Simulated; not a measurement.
K₂PaF₇: field-gradient calculation (part 1 of 2)

K₂PaF₇ (20 atoms in the cell), computed with DFT, PBE, plane waves, PAW, no spin polarisation.

The structure derives from an entry of the Crystallography Open Database. Figures and captions count atoms from 1; the log counts them from 0 in places.

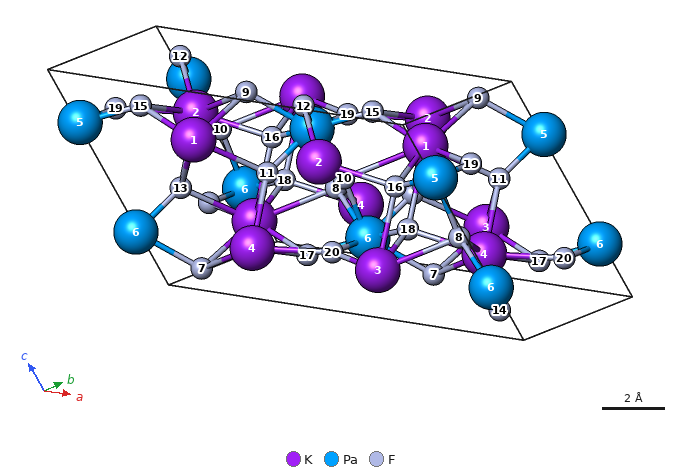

Fig. 1: The input geometry (ball-and-stick view of the cell 2 times as large as that of the calculation, set on its symmetry axes, seen at an oblique angle; atoms are numbered from 1 in the order of the input).

## Input
```yaml
crystal:
  lattice:
    - [6.8375, -3.34515, 0.0]
    - [6.8375, 3.34515, 0.0]
    - [-4.6537395218, 0.0, 6.6247961828]
  atoms:
    - { symbol: K, position: [0.31847, 0.33297, 0.75652] }
    - { symbol: K, position: [0.66703, 0.68153, 0.74348] }
    - { symbol: K, position: [0.68153, 0.66703, 0.24348] }
    - { symbol: K, position: [0.33297, 0.31847, 0.25652] }
    - { symbol: Pa, position: [0.97842, 0.02158, 0.75] }
    - { symbol: Pa, position: [0.02158, 0.97842, 0.25] }
    - { symbol: F, position: [0.9412, 0.2102, 0.0687] }
    - { symbol: F, position: [0.7898, 0.0588, 0.4313] }
    - { symbol: F, position: [0.0588, 0.7898, 0.9313] }
    - { symbol: F, position: [0.2102, 0.9412, 0.5687] }
    - { symbol: F, position: [0.1103, 0.6615, 0.5649] }
    - { symbol: F, position: [0.3385, 0.8897, 0.9351] }
    - { symbol: F, position: [0.8897, 0.3385, 0.4351] }
    - { symbol: F, position: [0.6615, 0.1103, 0.0649] }
    - { symbol: F, position: [0.0615, 0.2933, 0.8551] }
    - { symbol: F, position: [0.7067, 0.9385, 0.6449] }
    - { symbol: F, position: [0.9385, 0.7067, 0.1449] }
    - { symbol: F, position: [0.2933, 0.0615, 0.3551] }
    - { symbol: F, position: [0.6515, 0.3485, 0.75] }
    - { symbol: F, position: [0.3485, 0.6515, 0.25] }
kpoints:
  mp_grid: { grid: [4, 4, 3] }
scf:
  occupations: { method: fermi_dirac, width: 0.02 }
  initial_density: { chi_scale: 0.3 }
  eigensolver: { kind: davidson }
hamiltonian:
  xc: pbe
  pseudopotentials: { kind: paw }
output:
  forces: true
  stress: true
  populations: true
  efg: { quadrupole_moments_barn: { K: 0.0603 }, contact_densities: true }
basis:
  precision: f64
```

Run on 1 thread of Arm Neoverse V1, 24 GiB of memory available, shared host.

Run as:
```bash
dft run input.yaml --threads 1 --pin off --max-ram 3072MiB --backend cpu --events-out ev --progress --plain --runs-dir out
```

## Output
```
Pa: projections on atomic orbitals take those of the free atom [Xe 4f14 5d10] 5f2 6s2 6p6 6d1 7s2, of charge +0.00 (hamiltonian.pseudopotentials.projection_atoms); the dataset's partial waves leave at most 6.5e-5 of an orbital's norm unspanned inside its sphere
Pa: output.efg is read without spin–orbit coupling, which moves field gradients at and beside such atoms by some per cent and up to a factor of two; PAW files take it under magnetization.noncollinear and magnetization.spin_orbit
Engine: dft, aarch64-unknown-linux-gnu
Pseudopotentials: kind: paw
Pseudopotential: K, paw, valence charge 9, recommended cutoff 420 eV (normal), K.paw
Pseudopotential: Pa, paw, valence charge 13, recommended cutoff 420 eV (normal), Pa.paw
Pseudopotential: F, paw, valence charge 7, recommended cutoff 420 eV (normal), F.paw
Functional definition: PBE
  parameter kappa = 0.804
  parameter beta = 0.06672455060314922
  exchange = pbe_x(kappa = kappa, mu = beta*pi^2/3)
  correlation = pbe_c(beta = beta)
Crystal: 20 atoms, lattice volume = 303.051 Å³
Basis set: ecut = 420 eV, 5913 PW (Γ), exchange–correlation on 108×108×120 points (8 copies of the dense FFT grid, shifted against one another)
Bands: 100, of which v1, the nominal top of the filled ones, is band 80 counted from 1 (79 counted from 0)
Symmetry: 4 space group operations
Space group: C2/c (ITA 15), of the structure as read, at distance tolerance 6.7e-5 Å
k-points: 17 of 48
Non-local potential: K, projectors of the file, l = 0: 3, l = 1: 2, l = 2: 2
Non-local potential: Pa, projectors of the file, l = 0: 3, l = 1: 2, l = 2: 2, l = 3: 3
Non-local potential: F, projectors of the file, l = 0: 2, l = 1: 2, l = 2: 1
PAW form: soft (Blöchl's): semilocal exchange-correlation on the pseudo side does not see the compensation charge
PAW one-centre angular grid: K, 110 points (default); XC on 64 Gauss nodes
PAW one-centre angular grid: Pa, 590 points (default); XC on 64 Gauss nodes
PAW one-centre angular grid: F, 110 points (default); XC on 64 Gauss nodes
Initial density: superposition of atomic densities (chi_scale 0.3, normalization cell, long waves kept (reshape's long-wave potential 0.24 eV rms))
Initial wavefunctions: pseudopotential atomic-orbital guess
Functional: x = pbe(κ = 0.804, μ = 0.2195149727645171), c = pbe(β = 0.06672455060314922)
SCF iter   1: F=—  HF=-45467.260625 eV  |F-HF|=—  |Δ(HF+E_count)|=         —  Δρ=1.28e0  dr2=7.13e3  ethr=1.00e-1  ⟨swp⟩=8.9  Hψ=8186  notcnv=0
preconditioner: auto → LDOS  [insulator: Δε(μ)=0.052 eV  Ē_g=9.983 eV  σ=0.020 eV  W_gap=0.51  n_scr=68 (ndim 8)  ℏωp=23.8 eV  f_vac=0.087  D(μ)=9.01/eV (n_scr^D=60)  ε∞_Penn≈6.7  β→1.0]
SCF iter   2: F=—  HF=-45962.546090 eV  |F-HF|=—  |Δ(HF+E_count)|=    4.95e2  Δρ=1.11e0  dr2=3.51e3  ethr=1.00e-1  ⟨swp⟩=6.0  Hψ=8680  notcnv=0
SCF iter   3: F=—  HF=-45071.075663 eV  |F-HF|=—  |Δ(HF+E_count)|=    8.91e2  Δρ=4.51e-1  dr2=6.33e2  ethr=1.00e-1  ⟨swp⟩=5.4  Hψ=5816  notcnv=0
SCF iter   4: F=—  HF=-44903.813690 eV  |F-HF|=—  |Δ(HF+E_count)|=    1.67e2  Δρ=2.41e-1  dr2=2.46e2  ethr=1.00e-1  ⟨swp⟩=8.8  Hψ=5621  notcnv=0
SCF iter   5: F=—  HF=-44831.881286 eV  |F-HF|=—  |Δ(HF+E_count)|=    7.19e1  Δρ=1.40e-1  dr2=8.76e1  ethr=1.00e-1  ⟨swp⟩=5.9  Hψ=4465  notcnv=0
SCF iter   6: F=—  HF=-44808.932569 eV  |F-HF|=—  |Δ(HF+E_count)|=    2.29e1  Δρ=8.91e-2  dr2=3.78e1  ethr=5.48e-2  ⟨swp⟩=3.2  Hψ=3476  notcnv=0
iter 7 solved again at ethr=1.63e-3 eV; its pass at ethr=2.36e-2 eV (dr2=2.61e0 eV) is discarded
SCF iter   7: F=—  HF=-44795.816335 eV  |F-HF|=—  |Δ(HF+E_count)|=    1.31e1  Δρ=2.39e-2  dr2=2.59e0  ethr=1.63e-3  ⟨swp⟩=3.6  Hψ=8100  notcnv=0  defer=5
SCF iter   8: F=—  HF=-44795.203533 eV  |F-HF|=—  |Δ(HF+E_count)|=   6.13e-1  Δρ=1.90e-2  dr2=1.59e0  ethr=1.62e-3  ⟨swp⟩=5.5  Hψ=4018  notcnv=0  defer=60
SCF iter   9: F=—  HF=-44794.748067 eV  |F-HF|=—  |Δ(HF+E_count)|=   4.55e-1  Δρ=7.50e-3  dr2=2.69e-1  ethr=9.91e-4  ⟨swp⟩=5.3  Hψ=3846  notcnv=0  defer=21
SCF iter  10: F=—  HF=-44794.668514 eV  |F-HF|=—  |Δ(HF+E_count)|=   7.96e-2  Δρ=1.97e-3  dr2=1.45e-2  ethr=1.68e-4  ⟨swp⟩=6.9  Hψ=5322  notcnv=0  defer=16
SCF iter  11: F=—  HF=-44794.667926 eV  |F-HF|=—  |Δ(HF+E_count)|=   5.89e-4  Δρ=1.35e-3  dr2=8.84e-3  ethr=9.08e-6  ⟨swp⟩=6.4  Hψ=5007  notcnv=0  defer=59
SCF iter  12: F=—  HF=-44794.666652 eV  |F-HF|=—  |Δ(HF+E_count)|=   1.27e-3  Δρ=4.65e-4  dr2=9.33e-4  ethr=5.52e-6  ⟨swp⟩=5.1  Hψ=3644  notcnv=0  defer=26
SCF iter  13: F=—  HF=-44794.666638 eV  |F-HF|=—  |Δ(HF+E_count)|=   1.40e-5  Δρ=2.47e-4  dr2=1.63e-4  ethr=5.83e-7  ⟨swp⟩=4.6  Hψ=3908  notcnv=0  defer=11
SCF iter  14: F=—  HF=-44794.666610 eV  |F-HF|=—  |Δ(HF+E_count)|=   2.82e-5  Δρ=6.27e-5  dr2=8.75e-6  ethr=1.02e-7  ⟨swp⟩=3.2  Hψ=3511  notcnv=0  defer=3
SCF iter  15: F=—  HF=-44794.666624 eV  |F-HF|=—  |Δ(HF+E_count)|=   1.42e-5  Δρ=1.79e-5  dr2=1.05e-6  ethr=5.47e-9  ⟨swp⟩=4.1  Hψ=4479  notcnv=0  defer=2
SCF iter  16: F=—  HF=-44794.666624 eV  |F-HF|=—  |Δ(HF+E_count)|=   1.48e-7  Δρ=1.17e-5  dr2=3.94e-7  ethr=6.57e-10  ⟨swp⟩=4.1  Hψ=3994  notcnv=0  defer=2
SCF iter  17: F=-44794.666624 eV  HF=-44794.666624 eV  |F-HF|=2.13e-8  |Δ(HF+E_count)|=   5.03e-8  Δρ=3.67e-6  dr2=2.85e-8  ethr=2.46e-10  ⟨swp⟩=3.9  Hψ=3689  notcnv=0  defer=2
SCF 1 converged in 17 iterations: F = -44794.666624 eV  dr2 = 2.85e-8
  Residual-converged pass: ⟨swp⟩=3.0  Hψ=3977  notcnv=0  max |occ|·‖R‖ = 6.0e-6 eV (tolerance 6.7e-6 eV)  dr2=3.05e-8  dr2_onsite=3.60e-9  max |Δocc| = 0.0e0
  greatest PAW one-centre occupation: 0.987 electrons in one spin orbital (limit 2), on the K atom at site 3 (counted from 0), in its partial waves of l = 0
```

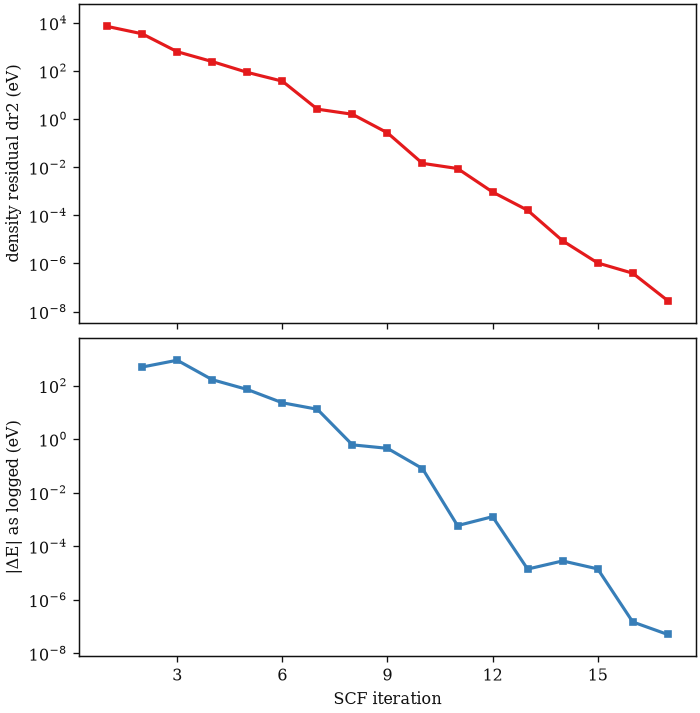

Fig. 2: Convergence of the self-consistent field: density residual dr2 and size of the energy change against the SCF iteration. The residual falls at every step.

```
SCF converged after 17 iterations
Free energy (F): -44794.666624 eV
Harris-Foulkes:  -44794.666624 eV  (|F-HF|=2.13e-8)
Internal energy: -44794.666624 eV  (E = F + TS)
E sigma→0 (E₀):  -44794.666624 eV
Fermi energy:    5.251473 eV
--- Per-component energies (eV) ---
  E_band       = -940.277273
  E_kinetic    = 4418.657492
  E_local      = -12031.808259  (includes V_loc(G=0)·N_el)
  E_nonlocal   = 1431.712735
  E_hartree    = 4466.016934
  E_xc         = -2142.262305
  E_vxc        = -2464.988013  (∫ρ·V_xc dr)
  E_paw        = -30840.363777  (= ΣΔE_a)
  E_vpaw       = -1225.912932  (= ΣTr[D̂ρ^β])
  E_aug_tail   = 0.028941  (compensation charges beyond the density's cutoff)
  E_ewald      = -10096.648386
  E_smearing   = -0.000000  (= −TS)
  E_closure    = 0.000000  (closes the sum)
  Σ components = -44794.666624   (vs F -44794.666624, Δ=0.00e0)
--- Forces (eV/Å), atoms counted from 1 ---
  atom   1  K     -0.00553254     0.00264494    -0.00072914
  atom   2  K      0.00553254     0.00264494     0.00072914
  atom   3  K      0.00553254    -0.00264494     0.00072914
  atom   4  K     -0.00553254    -0.00264494    -0.00072914
  atom   5  Pa    -0.00000000     0.02376875     0.00000000
  atom   6  Pa     0.00000000    -0.02376875    -0.00000000
  atom   7  F      0.12435921     0.19274220     0.10576984
  atom   8  F     -0.12435921     0.19274220    -0.10576984
  atom   9  F     -0.12435921    -0.19274220    -0.10576984
  atom  10  F      0.12435921    -0.19274220     0.10576984
  atom  11  F     -0.10720977    -0.28347765    -0.15336844
  atom  12  F      0.10720977    -0.28347765     0.15336844
  atom  13  F      0.10720977     0.28347765     0.15336844
  atom  14  F     -0.10720977     0.28347765    -0.15336844
  atom  15  F      0.32959915     0.08663599     0.13057225
  atom  16  F     -0.32959915     0.08663599    -0.13057225
  atom  17  F     -0.32959915    -0.08663599    -0.13057225
  atom  18  F      0.32959915    -0.08663599     0.13057225
  atom  19  F     -0.00000000     0.37721434     0.00000000
  atom  20  F      0.00000000    -0.37721434    -0.00000000
  max |Σ_I F_I| component: 1.11e-16 eV/Å
--- Stress (GPa, compression-positive) ---
        4.341398      -0.000000       0.082969
       -0.000000       4.345891       0.000000
        0.082969       0.000000       3.855588
  P = ⅓ Tr σ = 4.1810 GPa (41.810 kbar)
```
